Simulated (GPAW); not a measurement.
## NaCl (Pm-3m): refractive index against wavelength

The refractive index of NaCl (Pm-3m) below the direct gap (4.62 eV on the mesh) is read from one computed spectrum, n = √(Re ε).

Symmetry: Pm-3m, No. 221, cubic system. The conventional cell has a = 2.860 Å, b = 2.860 Å, c = 2.860 Å, α = 90.00°, β = 90.00°, γ = 90.00°. Around Cl on site b lie 8 Na at 2.48 Å. Around Na on site a lie 8 Cl at 2.48 Å.

Method: GPAW 26.7.0, RPBE, RPA, k-mesh 12×12×12, local fields up to 80 eV, Lorentzian half width 0.1 eV.

Launch of the response step: `OMP_NUM_THREADS=1 python df.py`. The run took 16 s, its band step included, on 1 thread of Arm Neoverse V1, on a shared host.

| wavelength (nm) | photon energy E (eV) | n |
| --- | --- | --- |
| 1064 | 1.165 | 1.7420 |
| 850 | 1.459 | 1.7452 |
| 700 | 1.771 | 1.7494 |
| 633 | 1.959 | 1.7523 |
| 532 | 2.331 | 1.7591 |
| 450 | 2.755 | ? |
| 405 | 3.061 | 1.7767 |

In the single-oscillator model n² − 1 = E₀E_d/(E₀² − E²), so 1/(n² − 1) = E₀/E_d − E²/(E₀E_d) is linear in E².

Working, on the rows shown:

| x = E² (eV²) | y = 1/(n² − 1) |
| --- | --- |
| 1.35784 | 0.491506 |
| 2.12762 | 0.488825 |
| 3.13716 | 0.485343 |
| 3.83641 | 0.482962 |
| 5.43137 | 0.477456 |
| 9.37179 | 0.463679 |

Means: x̄ = 4.2104, ȳ = 0.48163. Σ(x − x̄)(y − ȳ) = -0.1454, Σ(x − x̄)² = 41.9. Slope = -0.1454 / 41.9 = -0.00347; intercept = ȳ − slope · x̄ = 0.49624. Turned back into n, the line misses the rows shown by at most 8.1e-05.

Task: Predict the last column of the withheld row from the fit.

Result: At x = 7.5912 the line gives y = 0.4699, that is 1.7687. The run gave 1.7686, so the interpolation is off by 5.1e-05, 0.1 % of the range in the table.

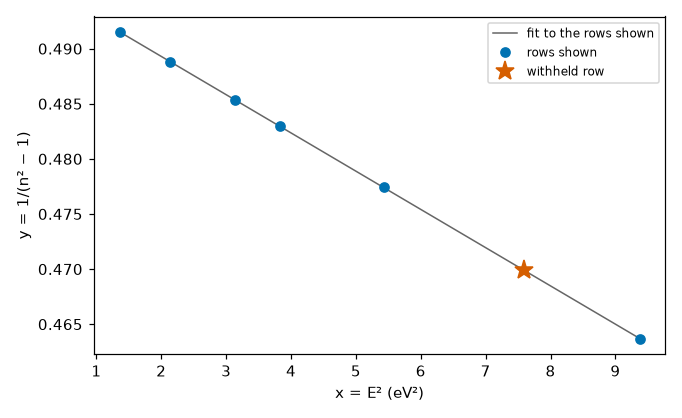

Refitted with all rows, the slope is -0.003468 and the intercept 0.49623. These give E₀ = √(intercept/−slope) = 11.96 eV and E_d = E₀/intercept = 24.1 eV; E₀ is 2.6 times the direct gap. The electronic limit at long wavelengths, without lattice vibrations, is n = √(1 + 1/intercept) = 1.736. Excitons are left out; RPBE gaps are as a rule too small. The values come from a sum over the points of one k-mesh and carry its error, which grows as the direct gap shrinks.
